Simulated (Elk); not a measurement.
## Cost against accuracy in the optics of CdF2

How far do the settings move the optical read-outs of CdF2?

Calculated with Elk 11.2.3 (patched build); DFT, PBE, all-electron APW+lo, Dirac cores, scalar-relativistic bands, independent-particle optical response without local fields.

### Step 1. Set-up

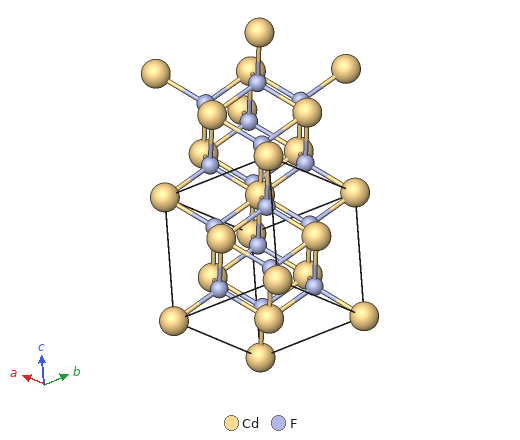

Start, viewed from a free direction; cadmium orange, fluorine light blue. 1×1×2 cells are drawn. This picture shows the conventional cell, with its axes. Some periodic images of atoms are drawn too.

### Step 2. Ground state

First the ground state: is it a metal or has it a gap?

This step: DFT, PBE, all-electron APW+lo, Dirac cores, scalar-relativistic bands, ground state (Elk 11.2.3 (patched build)).

File elk.in:

```
tasks
  0
  120

xctype
  20

nempty
  14

lorbcnd
  .true.

rgkmax
  7.0

swidth
  0.0018375

maxscl
  100

epsengy
  1e-05

sppath
  './'

avec
  0.0000000000 5.0909221797 5.0909221797
  5.0909221797 0.0000000000 5.0909221797
  5.0909221797 5.0909221797 0.0000000000

atoms
  2
  'Cd.in'
  1
  0.0000000000 0.0000000000 0.0000000000   0.000 0.000 0.000
  'F.in'
  2
  0.7500000000 0.7500000000 0.7500000000   0.000 0.000 0.000
  0.2500000000 0.2500000000 0.2500000000   0.000 0.000 0.000

ngridk
  6 6 6

vkloff
  0.0500 0.1500 0.2500
```

Command:

```sh
$ OMP_NUM_THREADS=2 elk
```

Numbers of over 12 decimals in the logs are rounded to 6 here.

Log:

```text
┌─────────────────────────┐
│ Elk code version 11.2.3 │
└─────────────────────────┘

All units are atomic (Hartree, Bohr, etc.)

┌─────────────────────────────────────────────────┐
│ Ground-state run starting from atomic densities │
└─────────────────────────────────────────────────┘

Lattice vectors :
   0.000000000       5.090922180       5.090922180
   5.090922180       0.000000000       5.090922180
   5.090922180       5.090922180       0.000000000

Reciprocal lattice vectors :
 -0.6170969704      0.6170969704      0.6170969704
[...]
muffin-tins (core leakage)
  species : 1 (Cd)
[...]
species : 2 (F)
   atom 1                    :    8.855562541     ( -0.2910738730E-06)
   atom 2                    :    8.855562541     ( -0.2910738730E-06)
 total in muffin-tins        :    63.89981549
 total calculated charge     :    65.99920772
 total charge                :    66.00000000
 error                       :   0.7922758048E-03

┌──────────────────────────────┐
│ Self-consistent loop stopped │
└──────────────────────────────┘

Warning : core states of species 1 leak from the muffin-tin :   0.5039336742E-03

Wrote STATE.OUT
[key lines of the parts left out:]
total energy                :     -5795.8765419582
```

It took 99 s on 2 threads of Arm Neoverse V2, shared host; peak memory 0.18 GiB.

Read-outs, printed or worked out from the files:

| Quantity | Value |
| --- | --- |
| total energy | -5796 Ha |
| Fermi energy | 1.246 eV |
| DOS at the Fermi level | 2.01e-9 states/eV/cell |
| gap on the k-mesh | 3.165 eV |
| direct gap on the mesh | 3.649 eV |

There is a gap, 3.16 eV on this mesh (points off the mesh can give less), so no carriers' term is needed.

### Step 3. Independent particles

With the density converged, the vertical transitions are summed over the zone.

This step: DFT, PBE, all-electron APW+lo, Dirac cores, scalar-relativistic bands, independent-particle optical response without local fields (Elk 11.2.3 (patched build)).

Changes to elk.in since step 2:

```diff
@@ -1,4 +1,6 @@
 tasks
-  0
-  120
+  121
+
+optcomp
+  1 1
 
@@ -17,9 +19,7 @@
 swidth
-  0.0018375
+  0.0110248
 
-maxscl
-  100
-
-epsengy
-  1e-05
+wplot
+  400 100 0
+  0.0 0.91873
```

Command:

```sh
$ OMP_NUM_THREADS=2 elk
```

Log:

```text
┌─────────────────────────────────┐
│ Elk code version 11.2.3 started │
└─────────────────────────────────┘

Info(readinput): the functional depends on the density's gradient
 muffin-tin radial points multiplied by    2.00000
 (not where nrmtscf is given)

┌────────────────────┐
│ Current task : 121 │
└────────────────────┘
Info(checkmt): changed muffin-tin radius of species 1 (Cd) from   2.6000 to   2.4637
Info(checkmt): changed muffin-tin radius of species 2 (F) from   2.0000 to   1.8952

Info(dielectric):
 dielectric tensor written to EPSILON_ij.OUT
 optical conductivity written to SIGMA_ij.OUT
 for components
  i = 1, j = 1

┌──────────────────┐
│ Elk code stopped │
└──────────────────┘
```

The job ended after 1.5 s (2 threads; peak memory 0.04 GiB).

Read-outs, printed or worked out from the files:

* electronic dielectric constant ε∞, mean over x, y and z (by symmetry where fewer were run): 2.813

The Im ε, E ∥ x has structure finer than the step of the table below, so its rows give means over 1 eV, whole bins alone (the curve runs from 0 to 24.9 eV). Peaks (eV: height): 10.2: 2.28, 13.7: 2.34, 21.2: 1.05.

Sum at mesh points, not converged in k; values under the direct gap are tails of Lorentzian lines. The Im ε, E ∥ x by photon energy; means over each step:

```tsv
photon energy (eV)	Im ε, E ∥ x
1	0.0143
2	0.0349
3	0.0850
4	0.415
5	0.914
6	1.25
7	1.24
8	1.18
9	1.31
10	1.89
11	1.59
12	1.61
13	1.89
14	2.26
15	1.78
16	1.12
17	1.00
18	1.03
19	0.798
20	0.809
21	0.992
22	0.864
23	0.820
24	0.962
```

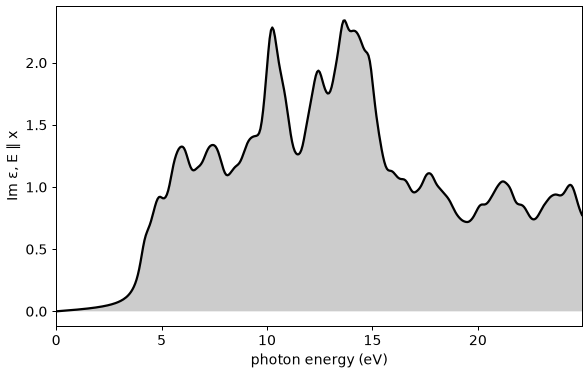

Im ε, E ∥ x, plotted against photon energy.

### Step 4. RPA with local fields

Local fields let the induced charge screen the field inside the cell, which as a rule lowers ε, most along directions where the density is uneven.

This step: DFT, PBE, all-electron APW+lo, Dirac cores, scalar-relativistic bands, RPA, optical limit (Elk 11.2.3 (patched build)).

Changes to elk.in since step 3:

```diff
@@ -1,3 +1,9 @@
 tasks
-  121
+  320
+
+fxctype
+  1
+
+gmaxrf
+  2
```

Command:

```sh
$ OMP_NUM_THREADS=2 elk
```

Log:

```text
┌─────────────────────────────────┐
│ Elk code version 11.2.3 started │
└─────────────────────────────────┘

Info(readinput): the functional depends on the density's gradient
 muffin-tin radial points multiplied by    2.00000
 (not where nrmtscf is given)

┌────────────────────┐
│ Current task : 320 │
└────────────────────┘
Info(checkmt): changed muffin-tin radius of species 1 (Cd) from   2.6000 to   2.4637
Info(checkmt): changed muffin-tin radius of species 2 (F) from   2.0000 to   1.8952

Info(tddftlr):
 Dielectric tensor written to EPSILON_TDDFT_ij.OUT
 Inverse written to EPSINV_TDDFT_ij.OUT
 Macroscopic part written to EPSM_TDDFT_ij.OUT
 for components
  i = 1, j = 1

 Faraday angle parameters Δδ and Δβ written to FARADAY.OUT
 MOKE Kerr angle written to KERR_TDDFT.OUT
 Magnetic linear dichroism (MLD) spectrum written to MLD.OUT

 Note that the q-vector is zero and therefore the head of the
 tensor is a 3 × 3 matrix and the wings are 3 × ngrf matrices

┌──────────────────┐
│ Elk code stopped │
└──────────────────┘
```

The job ended after 92 s (2 threads; peak memory 0.06 GiB).

Numbers from this step:

```
electronic dielectric constant ε∞, mean over x, y and z (by symmetry where fewer were run) : 2.713
```

The runs together. The Im ε by photon energy; read off at these points:

```tsv
photon energy (eV)	base run	RPA with local fields
0.0	0	-
2.0	0.0341	0.0341
4.0	0.396	0.400
6.0	1.32	1.35
7.4	1.34	1.36
8.0	1.11	1.14
10.0	1.96	1.98
10.2	2.27	2.30
12.0	1.62	1.51
13.7	2.34	2.06
14.0	2.25	1.98
16.0	1.12	0.964
18.0	1.03	0.811
20.0	0.828	0.718
21.2	1.05	0.893
22.0	0.859	0.768
24.0	0.938	0.857
```

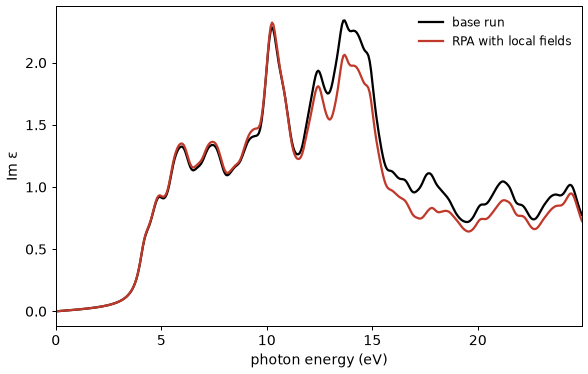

Im ε, plotted against photon energy.

ε∞ goes from 2.81 to 2.71, at 1.9 times the base run's time with the bands' step included (this step alone took 92 s, against 1.5 s).

### Step 5. Scissors of 1 eV

A scissors shift moves all empty bands up rigidly, as a cheap stand-in for the quasiparticle correction.

This step: DFT, PBE, all-electron APW+lo, Dirac cores, scalar-relativistic bands, independent-particle optical response without local fields (Elk 11.2.3 (patched build)).

Changes to elk.in since step 4:

```diff
@@ -1,9 +1,3 @@
 tasks
-  320
-
-fxctype
-  1
-
-gmaxrf
-  2
+  121
 
@@ -30,2 +24,5 @@
   0.0 0.91873
+
+scissor
+  0.036749
```

Command:

```sh
$ OMP_NUM_THREADS=2 elk
```

Log:

```text
┌─────────────────────────────────┐
│ Elk code version 11.2.3 started │
└─────────────────────────────────┘

Info(readinput): the functional depends on the density's gradient
 muffin-tin radial points multiplied by    2.00000
 (not where nrmtscf is given)

┌────────────────────┐
│ Current task : 121 │
└────────────────────┘
Info(checkmt): changed muffin-tin radius of species 1 (Cd) from   2.6000 to   2.4637
Info(checkmt): changed muffin-tin radius of species 2 (F) from   2.0000 to   1.8952

Info(dielectric):
 dielectric tensor written to EPSILON_ij.OUT
 optical conductivity written to SIGMA_ij.OUT
 for components
  i = 1, j = 1

┌──────────────────┐
│ Elk code stopped │
└──────────────────┘
```

It took 1.5 s on 2 threads; peak memory 0.04 GiB; 3 s of CPU time.

This step gave:

- electronic dielectric constant ε∞, mean over x, y and z (by symmetry where fewer were run): 2.659

The Im ε has structure finer than the step of the table below, so its rows give means over 1 eV, whole bins alone (the curve runs from 0 to 24.9 eV). Peaks (eV: height): base run 10.2: 2.28, 13.7: 2.34, 21.2: 1.05; scissors of 1 eV 11.2: 2.28, 14.7: 2.34, 22.2: 1.05.

The runs together. The Im ε by photon energy; means over each step:

```tsv
photon energy (eV)	base run	scissors of 1 eV
1	0.0143	0.00920
2	0.0349	0.0207
3	0.0850	0.0397
4	0.415	0.0886
5	0.914	0.418
6	1.25	0.916
7	1.24	1.25
8	1.18	1.24
9	1.31	1.18
10	1.89	1.31
11	1.59	1.89
12	1.61	1.59
13	1.89	1.61
14	2.26	1.90
15	1.78	2.26
16	1.12	1.78
17	1.00	1.12
18	1.03	1.00
19	0.798	1.03
20	0.809	0.799
21	0.992	0.809
22	0.864	0.992
23	0.820	0.864
24	0.962	0.820
```

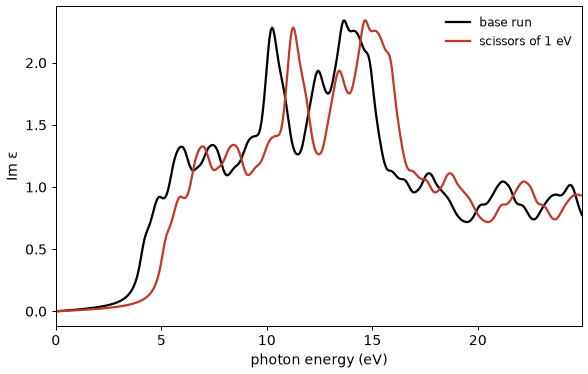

Im ε, plotted against photon energy.

ε∞ goes from 2.81 to 2.66, at about the same cost with the bands' step included (this step alone took 1.5 s, against 1.5 s).

### Step 6. Bootstrap kernel with scissors of 0.5 eV

A long-range kernel whose strength is iterated with ε.

This step: DFT, PBE, all-electron APW+lo, Dirac cores, scalar-relativistic bands, linear-response TDDFT with the bootstrap kernel, optical limit (Elk 11.2.3 (patched build)).

Changes to elk.in since step 5:

```diff
@@ -1,3 +1,9 @@
 tasks
-  121
+  320
+
+fxctype
+  210
+
+gmaxrf
+  2
 
@@ -26,3 +32,3 @@
 scissor
-  0.036749
+  0.018375
```

Command:

```sh
$ OMP_NUM_THREADS=2 elk
```

Log:

```text
┌─────────────────────────────────┐
│ Elk code version 11.2.3 started │
└─────────────────────────────────┘

Info(readinput): the functional depends on the density's gradient
 muffin-tin radial points multiplied by    2.00000
 (not where nrmtscf is given)

┌────────────────────┐
│ Current task : 320 │
└────────────────────┘
Info(checkmt): changed muffin-tin radius of species 1 (Cd) from   2.6000 to   2.4637
Info(checkmt): changed muffin-tin radius of species 2 (F) from   2.0000 to   1.8952
Info(tddftlr): done 10 bootstrap iterations
 head of matrix v⁻¹⸍² f_xc v⁻¹⸍² :   0.2838380393
  multiplied by -4π gives α :   -3.566813996

Info(tddftlr):
 Dielectric tensor written to EPSILON_TDDFT_ij.OUT
 Inverse written to EPSINV_TDDFT_ij.OUT
 Macroscopic part written to EPSM_TDDFT_ij.OUT
 for components
  i = 1, j = 1

 Faraday angle parameters Δδ and Δβ written to FARADAY.OUT
 MOKE Kerr angle written to KERR_TDDFT.OUT
 Magnetic linear dichroism (MLD) spectrum written to MLD.OUT

 Note that the q-vector is zero and therefore the head of the
 tensor is a 3 × 3 matrix and the wings are 3 × ngrf matrices

┌──────────────────┐
│ Elk code stopped │
└──────────────────┘
```

Wall time 87 s (2 threads); peak memory 0.06 GiB; 2.8 min of CPU time.

This step gave:

- electronic dielectric constant ε∞, mean over x, y and z (by symmetry where fewer were run): 3.253

The Im ε has structure finer than the step of the table below, so its rows give means over 1 eV, whole bins alone (the curve runs from 0.0625 to 24.9 eV). Peaks (eV: height): RPA with local fields 10.2: 2.32, 13.7: 2.06, 24.4: 0.948; bootstrap kernel with scissors of 0.5 eV 6.1: 2.60, 10.6: 3.04, 12.8: 2.13, 14.1: 2.21.

The runs together. Im ε against photon energy; means over each step:

```tsv
photon energy (eV)	RPA with local fields	bootstrap kernel with scissors of 0.5 eV
1	0.0143	0.0217
2	0.0350	0.0521
3	0.0855	0.116
4	0.419	0.445
5	0.926	1.82
6	1.27	2.38
7	1.26	2.10
8	1.20	2.04
9	1.34	1.92
10	1.92	2.42
11	1.58	2.31
12	1.52	1.59
13	1.67	1.95
14	1.98	2.03
15	1.56	1.65
16	0.967	0.988
17	0.793	0.817
18	0.810	0.802
19	0.730	0.790
20	0.703	0.689
21	0.846	0.829
22	0.774	0.861
23	0.724	0.718
24	0.879	0.835
```

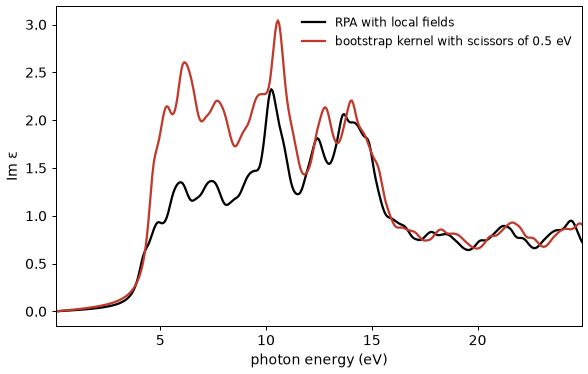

Im ε, plotted against photon energy.

Against “RPA with local fields”: ε∞ goes from 2.71 to 3.25, at about the same cost with the bands' step included (this step alone took 87 s, against 92 s). Kernel and scissors change together here, so their effects are mixed.

### Step 7. Cost and result

Times include the step that made the bands; memory is that of the last step alone.

Times are for 2 threads of Arm Neoverse V2, shared host. Results by setting:

```tsv
no.	run	electronic dielectric constant ε∞, mean over x, y and z (by symmetry where fewer were run)	time	memory (GiB)
1	independent particles	2.813	1.7 min	0.04
2	RPA with local fields	2.713	3.2 min	0.06
3	scissors of 1 eV	2.659	1.7 min	0.04
4	bootstrap kernel with scissors of 0.5 eV	3.253	3.1 min	0.06
```

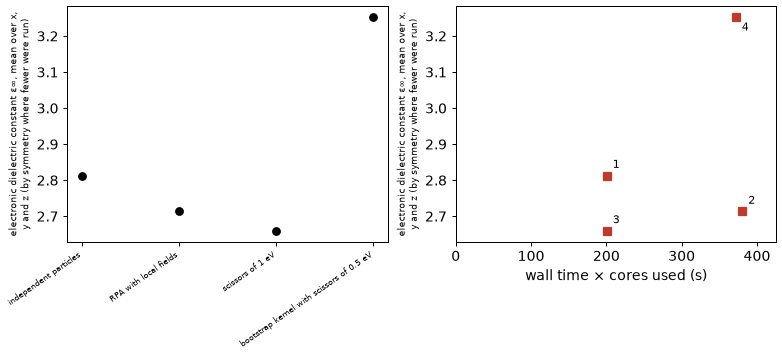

The series as plots; the last panel sets the first result against cost, with the runs numbered as in the table.

### Step 8. Summary of results

- electronic dielectric constant ε∞, mean over x, y and z (by symmetry where fewer were run) (independent particles): 2.81

What this shows: ε∞ moves most in “bootstrap kernel with scissors of 0.5 eV, local fields included” (+16 %), “scissors of 1 eV” (-5 %) and “RPA with local fields” (-4 %). On the mesh the gap is 3.16 eV and the least direct gap 3.65 eV, so on this mesh the band edges lie at different points. Across the runs of step 7 the electronic dielectric constant ε∞, mean over x, y and z (by symmetry where fewer were run) runs from 2.66 (scissors of 1 eV) to 3.25 (bootstrap kernel with scissors of 0.5 eV), while the wall time spans a factor of 1.9. In the base spectrum excitons and phonon-assisted transitions are missing, and so are local fields; PBE gaps are as a rule too small, which pulls the onset down and ε∞ up. Long-range and bootstrap kernels model the attraction of electron and hole only roughly. In the base run the sum runs over mesh points 0.34 Å⁻¹ apart with no interpolation, so peaks are partly noise of the mesh and static values carry its error. The mesh is shifted off Γ, so gaps read from it can miss the band edges.

[Machine, clock and banner lines and Python warnings are left out of the logs.]

[Logs are printed without paths, hosts, clocks, repeated set-up lines and the standing remarks that a program may print on its own settings, such as how far it seeks lower states.]

[Hosts, paths, dates, database ids (printed as entryN), source tags and the programs' standing remarks are cut or masked in the printed files.]
